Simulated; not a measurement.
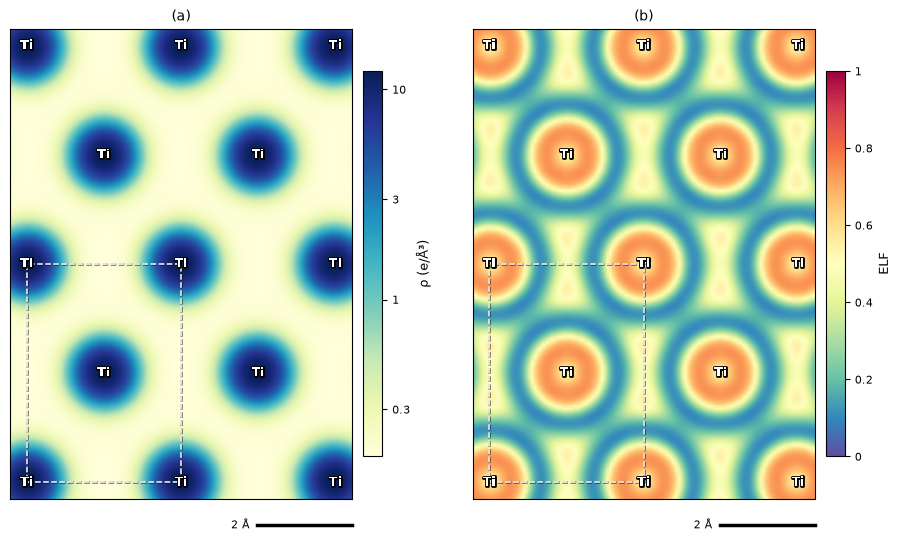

Figure. Ti. (a) valence pseudo-density; (b) electron localisation function on the (011) plane of the conventional cell.

Space group Im-3m; computed without spin polarisation; PAW files of the earlier set (soft_1).

These are results of an electronic-structure code, DFT PBE, scalar-relativistic, plane waves, PAW, not measurements.

In a PAW calculation such maps are meaningful between the atoms, not at the nuclei.

The calculation's input:

```
crystal:
  lattice:
    - [-1.6276186075, 1.6276186075, 1.6276186075]
    - [1.6276186075, -1.6276186075, 1.6276186075]
    - [1.6276186075, 1.6276186075, -1.6276186075]
  atoms:
    - { symbol: Ti, position: [0.0, 0.0, 0.0] }
basis:
  ecutwfc: 520.0
kpoints:
  mp_grid: { grid: [20, 20, 20] }
hamiltonian:
  xc: pbe
  pseudopotentials: { kind: paw, paw: { folder: soft_1 } }
scf:
  occupations: { method: gaussian, width: 0.15 }
output:
  forces: true
  stress: true
  eigenvalues: true
  write_density: true
  write_potential: true
  elf: true
  volumetric_format: npy
```

Command:

```sh
dft run input.yaml --threads 1 --pin off --max-ram 2048MiB --backend cpu --events-out ev --progress --plain --runs-dir out
```

Below, planes, directions and counts refer to the conventional cell (a = 3.26 Å, b = 3.26 Å, c = 3.26 Å, α = 90.00°, β = 90.00°, γ = 90.00°).

### Interpret the plot.

Atoms in the plane: Ti.
Ti–Ti (2.82 Å): ρ at the midpoint is about 0.19 e/Å³; the ELF is about 0.20 at the midpoint (no localised pair shows between them).
Between the atoms the lowest density in this plane is 0.18 e/Å³.
The features right at Ti lie inside the PAW spheres, where the map follows smoothed inner orbitals and isn't to be read closely.

### Does the calculation make it a metal, or give it a gap?

It is metallic or semimetallic at this level of theory: no gap opens.

The PBE single point behind this took 8.6 s on one thread of Arm Neoverse N1, with a peak memory of 0.33 GiB. The host was shared, and the program was a development build.
